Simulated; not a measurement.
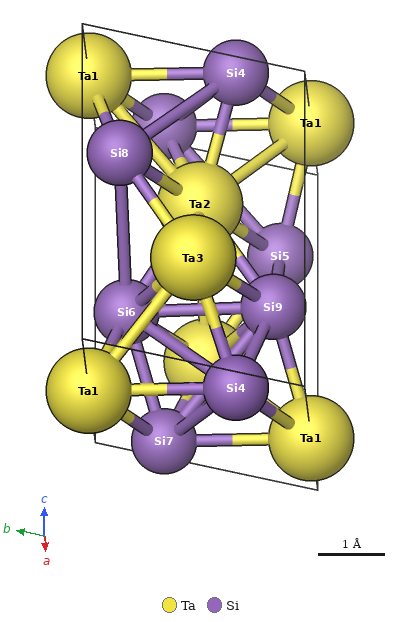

**Figure 1.** The structure (ball-and-stick view of the cell of the calculation, seen at an oblique angle; atoms are numbered from 1 in the order of the input). Near neighbours in the crystal (not all of them lie inside the picture): Ta has 10 Si at 2.08 to 2.32 Å and 4 Ta at 2.60 to 2.65 Å; Si has 9 Si at 2.04 to 2.72 Å and 5 Ta at 2.08 to 2.32 Å.

# TaSi2: single-point calculation

- system: TaSi2 (C222, 9 atoms in the cell)
- method: DFT, PBEsol, plane waves, PAW, no spin polarisation

The structure derives from an entry of the Crystallography Open Database. Some settings of this run were made unusual or wrong on purpose. Figures and captions count atoms from 1; the log counts them from 0 in places.

## The input
```yaml
crystal:
  lattice:
    - [3.98018784, 0.0, 0.0]
    - [-1.99009392, 3.2985108, 0.0]
    - [0.0, 0.0, 5.24491443]
  atoms:
    - { symbol: Ta, position: [0.5, 0.0, 0.0] }
    - { symbol: Ta, position: [0.5, 0.5, 0.6666666667] }
    - { symbol: Ta, position: [0.0, 0.5, 0.3333333333] }
    - { symbol: Si, position: [0.1592827538, 0.3185655076, 0.0] }
    - { symbol: Si, position: [0.8407172462, 0.1592827538, 0.6666666667] }
    - { symbol: Si, position: [0.6814344924, 0.8407172462, 0.3333333333] }
    - { symbol: Si, position: [0.8407172462, 0.6814344924, 0.0] }
    - { symbol: Si, position: [0.1592827538, 0.8407172462, 0.6666666667] }
    - { symbol: Si, position: [0.3185655076, 0.1592827538, 0.3333333333] }
basis:
  ecutwfc: 420
kpoints:
  mp_grid: { grid: [12, 12, 6] }
hamiltonian:
  xc: pbesol
scf:
  occupations: { method: gaussian, width: 0.15 }
  max_iter: 80
output:
  forces: true
  eigenvalues: true
  stress: true
```

Run on 2 threads of AMD EPYC (Zen 3), 189 GiB of memory available, shared host.

Launched with:
```bash
dft run input.yaml --threads 2 --pin off --max-ram 5120MiB --backend cpu --events-out ev --progress --plain --runs-dir out
```

## Output
```
Engine: dft, x86_64-unknown-linux-gnu
Pseudopotentials: kind: paw
Pseudopotential: Ta, paw, valence charge 13, recommended cutoff 420 eV (normal), Ta.paw
Pseudopotential: Si, paw, valence charge 4, recommended cutoff 420 eV (normal), Si.paw
Functional definition: PBEsol
  exchange = pbesol_x
  correlation = pbesol_c
Crystal: 9 atoms, lattice volume = 68.859 Å³
Basis set: ecut = 420 eV, 1357 PW (Γ), exchange–correlation on 54×54×72 points (8 copies of the dense FFT grid, shifted against one another)
Bands: 41, of which v1, the nominal top of the filled ones, is band 32 counted from 1 (31 counted from 0)
Symmetry: 4 space group operations
Space group: C222 (ITA 21), of the structure as read, at distance tolerance 4.1e-5 Å
k-points: 172 of 864 (time reversal used)
Non-local potential: Ta, projectors of the file, l = 0: 3, l = 1: 2, l = 2: 2, l = 3: 1
Non-local potential: Si, projectors of the file, l = 0: 2, l = 1: 2, l = 2: 2
PAW form: soft (Blöchl's): semilocal exchange-correlation on the pseudo side does not see the compensation charge
PAW frozen core: Ta, regenerated for the run's functional, and the local potential with it (the file was generated under x = pbe(κ = 0.804, μ = 0.2195149727645171), c = pbe(β = 0.06672455060314922))
PAW frozen core: Si, regenerated for the run's functional, and the local potential with it (the file was generated under x = pbe(κ = 0.804, μ = 0.2195149727645171), c = pbe(β = 0.06672455060314922))
PAW one-centre angular grid: Ta, 590 points (default); XC on 64 Gauss nodes
PAW one-centre angular grid: Si, 110 points (default); XC on 64 Gauss nodes
Initial density: superposition of atomic densities (neutral atoms: chi_scale 0, normalization atom), corrected by the library's trained network
Initial wavefunctions: pseudopotential atomic-orbital guess
Functional: x = pbesol(κ = 0.804, μ = 0.12345679012345678), c = pbesol(β = 0.046)
SCF iter   1: F=—  HF=-33106.422282 eV  |F-HF|=—  |Δ(HF+E_count)|=         —  Δρ=7.57e-2  dr2=4.49e0  ethr=1.77e-3  ⟨swp⟩=10.2  Hψ=39391  notcnv=0  defer=13
preconditioner: auto → Kerker (q_TF=auto, 2.688 Å⁻¹)  [metal: Δε(μ)=0.004 eV  Ē_g=11.134 eV  σ=0.150 eV  W_gap=0.01  n_scr=22 (ndim 8)  ℏωp=27.9 eV  f_vac=0.000  D(μ)=1.91/eV (n_scr^D=16)]
SCF iter   2: F=—  HF=-33105.230145 eV  |F-HF|=—  |Δ(HF+E_count)|=    1.19e0  Δρ=4.30e-2  dr2=1.37e0  ethr=1.77e-3  ⟨swp⟩=2.9  Hψ=12580  notcnv=0  defer=398
SCF iter   3: F=—  HF=-33104.699245 eV  |F-HF|=—  |Δ(HF+E_count)|=   5.31e-1  Δρ=4.22e-3  dr2=7.54e-3  ethr=1.77e-3  ⟨swp⟩=3.0  Hψ=12116  notcnv=0  defer=398
SCF iter   4: F=—  HF=-33104.696190 eV  |F-HF|=—  |Δ(HF+E_count)|=   3.06e-3  Δρ=5.40e-4  dr2=1.02e-4  ethr=1.20e-5  ⟨swp⟩=2.4  Hψ=13301  notcnv=0  defer=393
SCF iter   5: F=—  HF=-33104.696153 eV  |F-HF|=—  |Δ(HF+E_count)|=   3.72e-5  Δρ=4.97e-5  dr2=1.05e-6  ethr=1.61e-7  ⟨swp⟩=2.2  Hψ=10619  notcnv=0  defer=393
SCF iter   6: F=—  HF=-33104.696360 eV  |F-HF|=—  |Δ(HF+E_count)|=   2.08e-4  Δρ=7.47e-6  dr2=2.32e-8  ethr=1.59e-10  ⟨swp⟩=14.8  Hψ=39376  notcnv=0
SCF iter   7: F=-33104.696360 eV  HF=-33104.696360 eV  |F-HF|=4.95e-10  |Δ(HF+E_count)|=   7.39e-9  Δρ=9.66e-7  dr2=6.44e-10  ethr=3.69e-11  ⟨swp⟩=2.3  Hψ=22197  notcnv=0
SCF 1 converged in 7 iterations: F = -33104.696360 eV  dr2 = 6.44e-10
  greatest PAW one-centre occupation: 1.000 electrons in one spin orbital (limit 2), on the Ta atom at site 2 (counted from 0), in its partial waves of l = 0
```

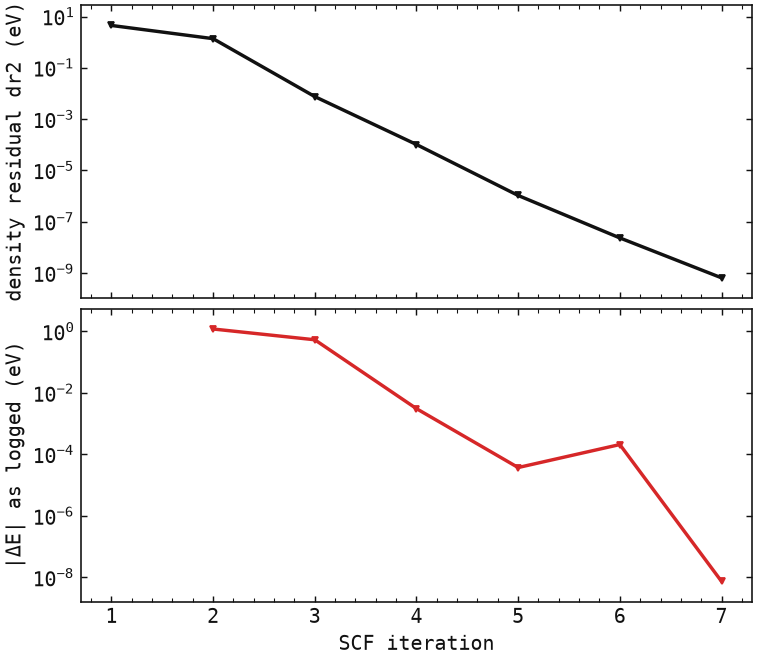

**Figure 2.** Convergence of the self-consistent field: density residual dr2 and size of the energy change against the SCF iteration. The residual falls at every step.

```
SCF converged after 7 iterations
Free energy (F): -33104.696360 eV
Harris-Foulkes:  -33104.696360 eV  (|F-HF|=4.95e-10)
Internal energy: -33104.674364 eV  (E = F + TS)
E sigma→0 (E₀):  -33104.685362 eV
Entropy (-TS):   -0.021997 eV (-2.444 meV/atom)
Fermi energy:    29.095608 eV
--- Per-component energies (eV) ---
  E_band       = 575.432313
  E_kinetic    = 1616.718540
  E_local      = -1226.903273  (includes V_loc(G=0)·N_el)
  E_nonlocal   = 292.049371
  E_hartree    = 656.654959
  E_xc         = -1076.103214
  E_vxc        = -1015.493146  (∫ρ·V_xc dr)
  E_paw        = -27849.356286  (= ΣΔE_a)
  E_vpaw       = -404.249030  (= ΣTr[D̂ρ^β])
  E_aug_tail   = 0.000485  (compensation charges beyond the density's cutoff)
  E_ewald      = -5518.565250
  E_core_change = 0.830303  (= ΣΔE_core)
  E_smearing   = -0.021997  (= −TS)
  E_closure    = 0.000000  (closes the sum)
  Σ components = -33104.696360   (vs F -33104.696360, Δ=0.00e0)
--- Forces (eV/Å), atoms counted from 1 ---
  atom   1  Ta     0.00000000     0.00000000     0.00000000
  atom   2  Ta     0.00000000     0.00000000     0.31688131
  atom   3  Ta    -0.00000000    -0.00000000    -0.31688131
  atom   4  Si     0.00000000     0.25946065     0.00000000
  atom   5  Si    -0.29457865     0.96352078     0.90766925
  atom   6  Si    -0.29457865    -0.96352078    -0.90766925
  atom   7  Si     0.00000000    -0.25946065     0.00000000
  atom   8  Si     0.29457865    -0.96352078     0.90766925
  atom   9  Si     0.29457865     0.96352078    -0.90766925
  max |Σ_I F_I| component: 5.55e-17 eV/Å
--- Stress (GPa, compression-positive) ---
      374.076082       0.000000       0.000000
        0.000000     430.658950       0.000000
        0.000000       0.000000     493.851284
  P = ⅓ Tr σ = 432.8621 GPa (4328.621 kbar)
--- Band table (eV; the first three rows and the last of 172) ---
  k-point 0: bands = ["-36.8855", "-36.6117", "-36.5783", "-5.2347", "-5.1774", "-5.0976", "-4.9290", "-4.8621", "-4.0525", "-3.8516", "-3.7024", "-3.6980", "10.8925", "15.5718", "15.7276", "17.7795", "19.7319", "19.7653", "22.1387", "22.4669", "22.5712", "22.9835", "23.0853", "24.5193", "25.3877", "25.6824", "25.7740", "25.9855", "26.8137", "27.4210", "27.5258", "29.5294", "29.7566", "33.0086", "33.3701", "34.3330", "36.0108", "36.2494", "36.3710", "37.3419", "37.4611"]
  k-point 1: bands = ["-36.8736", "-36.6589", "-36.5430", "-5.3725", "-5.0643", "-4.9786", "-4.9638", "-4.8189", "-4.0751", "-3.9248", "-3.9160", "-3.5052", "11.1163", "14.8417", "16.2995", "17.9482", "19.1629", "20.7614", "21.5956", "22.2099", "22.3162", "22.8318", "23.0985", "23.7182", "24.7729", "25.7569", "26.3527", "26.8434", "26.9960", "27.0890", "28.3274", "29.6476", "30.5224", "31.6589", "33.9990", "34.8955", "35.9566", "36.3234", "36.6392", "36.7321", "36.7768"]
  k-point 2: bands = ["-36.8395", "-36.7240", "-36.5121", "-5.4705", "-5.0113", "-4.9640", "-4.7812", "-4.7076", "-4.1458", "-4.1222", "-4.0713", "-3.3727", "11.7504", "13.7957", "17.0518", "18.4306", "19.2006", "19.5422", "21.5582", "22.1608", "22.3142", "22.8083", "22.8588", "23.8193", "24.1163", "24.7812", "26.1602", "26.6250", "27.7804", "28.6261", "29.1100", "29.3616", "32.0336", "32.0569", "33.9264", "34.8218", "35.7244", "35.9135", "36.0921", "36.4731", "37.0037"]
  k-point 171: bands = ["-36.7822", "-36.6971", "-36.5881", "-5.5768", "-5.4384", "-5.3944", "-4.7521", "-4.5330", "-4.3107", "-3.8119", "-3.7800", "-3.4620", "14.7914", "15.0981", "16.8786", "17.6959", "18.1004", "19.8392", "20.4505", "21.0823", "22.2107", "23.0873", "23.9436", "24.2500", "25.7990", "26.0072", "26.3009", "26.7647", "27.3762", "27.6005", "27.9836", "29.3572", "31.3412", "31.9034", "32.0327", "32.7608", "33.7537", "33.8170", "34.9985", "35.7274", "36.2931"]
```

## Outcome

- outcome: converged
- space group (tolerance 0.01 Å): C222 (21)
- electrons treated: 63
- free energy: −33104.6964 eV
- Fermi energy: 29.096 eV
- gap on the k-point mesh: none (metallic)
- pressure: 432.86 GPa
- largest force (length of the vector): 1.356 eV/Å
- wall time: 98 s (CPU time 2.3 min)
- peak memory: 0.62 GiB

## What went wrong

A setting was made wrong on purpose: a lattice far too small (`crystal.lattice`). The atoms are squeezed together and the pressure is enormous. The run converged all the same; its numbers are those of the faulty input and shouldn't be used.
